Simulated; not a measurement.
# MnPt: magnetic order against temperature

MnPt in the tetragonal space group P4/mmm, with a = 2.830 Å and c = 3.660 Å. Classical Heisenberg spins (576 of them), simulated by Monte Carlo with exchange couplings computed with PBEsol.

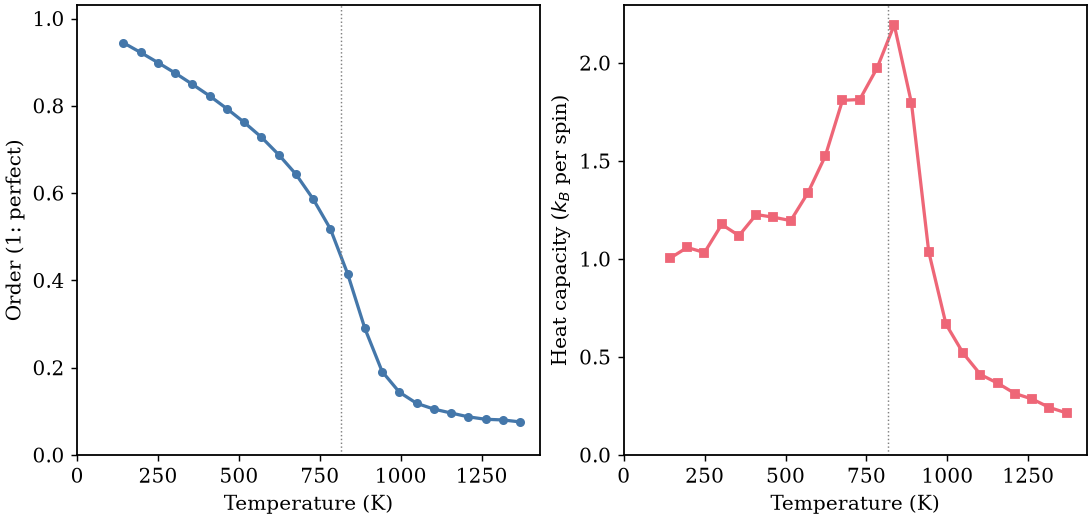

The heat capacity peaks near 816 K, where the antiferromagnetic order breaks down; the grid of temperatures makes this uncertain by some 53 K. Mean-field theory with the same couplings puts the transition at 1171 K, about 40 % higher, because it leaves out the fluctuations of neighbouring spins. Couplings and temperature belong to the order that was computed; the real material may order differently. Above the peak a little order remains because the simulated piece of crystal is finite, and the scatter of the points is statistical. Towards low temperature the heat capacity tends to one k_B per spin, not to zero: the spins are classical vectors.

Cost of the run (SCF, exchange couplings and bands, from a saved state, PBEsol, spin-polarised, MnPt, 4 atoms, k-mesh 7×14×12, cutoff 420 eV): 12 min of wall time on 4 threads of Arm Neoverse V2, shared host. The earlier runs whose files it reads are not counted.
